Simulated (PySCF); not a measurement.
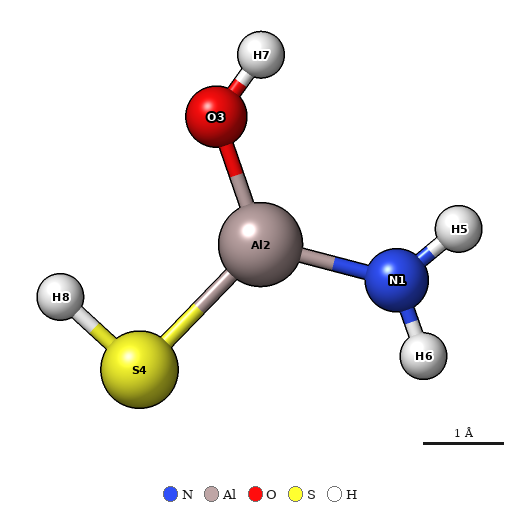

Fig. 1: The input geometry (ball-and-stick view, seen on its broad side; atoms are numbered from 1 in the order of the input). Sticks mark near contacts.

# Run report: AlNH4SO, polarizability calculation

AlNH4SO, SMILES [NH2][Al]([OH])[SH], computed with BP86/ANO-RCC-MB, RKS, sfX2C (PySCF 2.14.0).

The geometry comes from this level: PBE0-D4/def2-TZVP.

**Input file (run.py)**
```python
import numpy
from pyscf import gto, dft
from pyscf.prop.polarizability import rks

mol = gto.Mole()
mol.atom = [
    ('N', (-0.448900, 1.481100, 0.151700)),
    ('Al', (-0.001700, -0.212600, -0.028900)),
    ('O', (1.598400, -0.763100, -0.074000)),
    ('S', (-1.566000, -1.717100, -0.210400)),
    ('H', (0.192800, 2.250800, 0.241800)),
    ('H', (-1.398500, 1.814200, 0.179400)),
    ('H', (2.372300, -0.208400, -0.005300)),
    ('H', (-0.656100, -2.701900, -0.310000)),
]
mol.verbose = 4
mol.basis = 'ano-rcc-mb'
mol.max_memory = 1860
mol.build()

myscf = dft.RKS(mol, xc='bp86')
myscf = myscf.sfx2c1e()
myscf.grids.level = 4
myscf.conv_tol = 1e-10
myscf.kernel()
if not myscf.converged:
    myscf = myscf.newton().run(myscf.mo_coeff, myscf.mo_occ)

e_tot = myscf.e_tot
print('Final energy', e_tot)
pol = rks.Polarizability(myscf)
alpha = pol.polarizability()
print('isotropic polarizability %.4f bohr^3' % (numpy.trace(alpha) / 3))
alpha_w = pol.polarizability_with_freq(freq=0.0774)
```

Run on 1 thread of Arm Neoverse V2, 24 GiB of memory available, shared host.

Run as:
```bash
OMP_NUM_THREADS=1 python run.py
```

**Log**
```
PySCF version 2.14.0

[INPUT] num. atoms = 8
[INPUT] num. electrons = 48
[INPUT] charge = 0
[INPUT] spin (= nelec alpha-beta = 2S) = 0
[INPUT] symmetry False subgroup None
[INPUT] Mole.unit = angstrom
[INPUT] Symbol           X                Y                Z      unit          X                Y                Z       unit  Magmom
[INPUT]  1 N     -0.448900000000   1.481100000000   0.151700000000 AA   -0.848298057317   2.798873363093   0.286671453097 Bohr   0.0
[INPUT]  2 Al    -0.001700000000  -0.212600000000  -0.028900000000 AA   -0.003212534412  -0.401755774083  -0.054613085000 Bohr   0.0
[INPUT]  3 O      1.598400000000  -0.763100000000  -0.074000000000 AA    3.020538237505  -1.442050005656  -0.139839733218 Bohr   0.0
[INPUT]  4 S     -1.566000000000  -1.717100000000  -0.210400000000 AA   -2.959311111069  -3.244848728491  -0.397598376608 Bohr   0.0
[INPUT]  5 H      0.192800000000   2.250800000000   0.241800000000 AA    0.364339196816   4.253395561171   0.456935776920 Bohr   0.0
[INPUT]  6 H     -1.398500000000   1.814200000000   0.179400000000 AA   -2.642781985204   3.428341135186   0.339016866747 Bohr   0.0
[INPUT]  7 H      2.372300000000  -0.208400000000  -0.005300000000 AA    4.482997285306  -0.393818924359  -0.010015548460 Bohr   0.0
[INPUT]  8 H     -0.656100000000  -2.701900000000  -0.310000000000 AA   -1.239849310327  -5.105851015962  -0.585815098615 Bohr   0.0

nuclear repulsion = 200.239879282285
number of shells = 12
number of NR pGTOs = 220
number of NR cGTOs = 32
basis = ano-rcc-mb
ecp = {}

******** <class 'pyscf.x2c.sfx2c1e.sfX2C1eRKS'> ********
method = sfX2C1eRKS
initial guess = minao
damping factor = 0
level_shift factor = 0
DIIS = <class 'pyscf.scf.diis.CDIIS'>
diis_start_cycle = 1
diis_space = 8
diis_damp = 0
SCF conv_tol = 1e-10
SCF conv_tol_grad = None
SCF max_cycles = 50
direct_scf = True
direct_scf_tol = 1e-13
XC library pyscf.dft.libxc version 7.0.0
    S. Lehtola, C. Steigemann, M. J.T. Oliveira, and M. A.L. Marques.,  SoftwareX 7, 1–5 (2018)
XC functionals = bp86
    A. D. Becke.,  Phys. Rev. A 38, 3098 (1988)
    J. P. Perdew.,  Phys. Rev. B 33, 8822 (1986)
radial grids:
    Treutler-Ahlrichs [JCP 102, 346 (1995); DOI:10.1063/1.469408] (M4) radial grids

becke partition: Becke, JCP 88, 2547 (1988); DOI:10.1063/1.454033
pruning grids: <function nwchem_prune>
grids dens level: 4
symmetrized grids: False
atomic radii adjust function: <function treutler_atomic_radii_adjust>
small_rho_cutoff = 0

******** <class 'pyscf.x2c.sfx2c1e.SpinFreeX2CHelper'> ********
approx = 1e
xuncontract = 1
Set gradient conv threshold to 1e-05
Initial guess from minao.
tot grids = 176352
init E= -775.079182722783
  HOMO = -0.295856419942337  LUMO = -0.0433470670690199  gap/eV = 6.87113
cycle= 1 E= -774.441720676188  delta_E= 0.637  |g|= 0.708  |ddm|= 3.57
  HOMO = -0.0630284945403617  LUMO = 0.0240847413246374  gap/eV = 2.37047
cycle= 2 E= -774.023297669593  delta_E= 0.418  |g|= 1.38  |ddm|= 3.06
  HOMO = -0.195152693319621  LUMO = -0.0128018469179217  gap/eV = 4.96202
cycle= 3 E= -774.611456596561  delta_E= -0.588  |g|= 0.244  |ddm|= 2.14
  HOMO = -0.232727785694536  LUMO = -0.0176057555675093  gap/eV = 5.85377
cycle= 4 E= -774.631768839755  delta_E= -0.0203  |g|= 0.107  |ddm|= 0.607
  HOMO = -0.22476881548084  LUMO = -0.0201869543435572  gap/eV = 5.56696
cycle= 5 E= -774.635009604817  delta_E= -0.00324  |g|= 0.0364  |ddm|= 0.205
  HOMO = -0.227574952726337  LUMO = -0.0215030193751455  gap/eV = 5.60750
cycle= 6 E= -774.635606732884  delta_E= -0.000597  |g|= 0.00589  |ddm|= 0.081
  HOMO = -0.227546578478506  LUMO = -0.0214088951902258  gap/eV = 5.60929
cycle= 7 E= -774.635621618804  delta_E= -1.49e-05  |g|= 0.000744  |ddm|= 0.0109
  HOMO = -0.227597269879121  LUMO = -0.0214764123387013  gap/eV = 5.60883
cycle= 8 E= -774.635621816688  delta_E= -1.98e-07  |g|= 0.00011  |ddm|= 0.00135
  HOMO = -0.22760594182374  LUMO = -0.0214697775354987  gap/eV = 5.60925
cycle= 9 E= -774.63562182198  delta_E= -5.29e-09  |g|= 1.62e-05  |ddm|= 0.00024
  HOMO = -0.22760789226869  LUMO = -0.0214705215544955  gap/eV = 5.60928
cycle= 10 E= -774.635621824068  delta_E= -2.09e-09  |g|= 3.03e-06  |ddm|= 4.28e-05
  HOMO = -0.227607525404656  LUMO = -0.0214704615382166  gap/eV = 5.60928
cycle= 11 E= -774.635621824073  delta_E= -4.09e-12  |g|= 1.54e-07  |ddm|= 6.35e-06
  HOMO = -0.227607570147821  LUMO = -0.0214704739190729  gap/eV = 5.60928
```

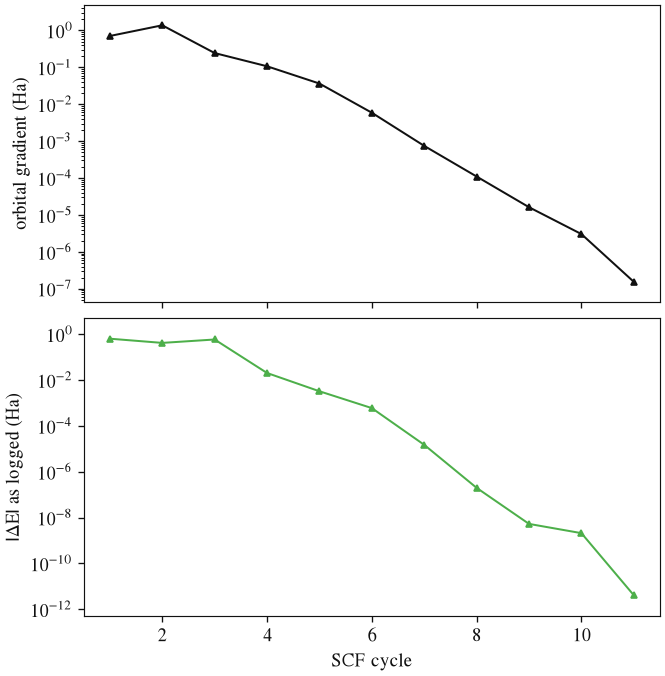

Fig. 2: Convergence of the self-consistent field: orbital gradient and size of the energy change against the SCF cycle. The residual falls almost steadily, with no more than small rises.

```
Extra cycle  E= -774.635621824073  delta_E= -4.55e-13  |g|= 3.62e-07  |ddm|= 1e-06
converged SCF energy = -774.635621824073
Final energy -774.635621824073
Isotropic polarizability 32.6458284739
Polarizability anisotropy 28.3813604043
isotropic polarizability 32.6458 bohr^3
```

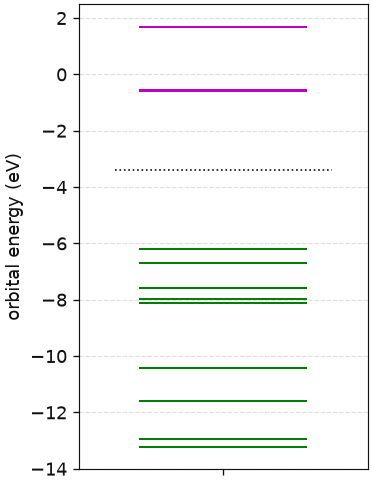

Fig. 3: Orbital energies near the frontier; the dotted line parts filled from empty levels, and levels within 0.02 eV of each other stand side by side. Highest filled −6.19 eV, lowest empty −0.58 eV, 5.61 eV apart.

**Results in brief**

- outcome: converged
- total energy: −774.635622 hartree
- basis functions: 32
- HOMO: −6.19 eV
- LUMO: −0.58 eV
- dipole moment: 3.84 D
- wall time: 2.3 min
- peak memory: 0.27 GiB
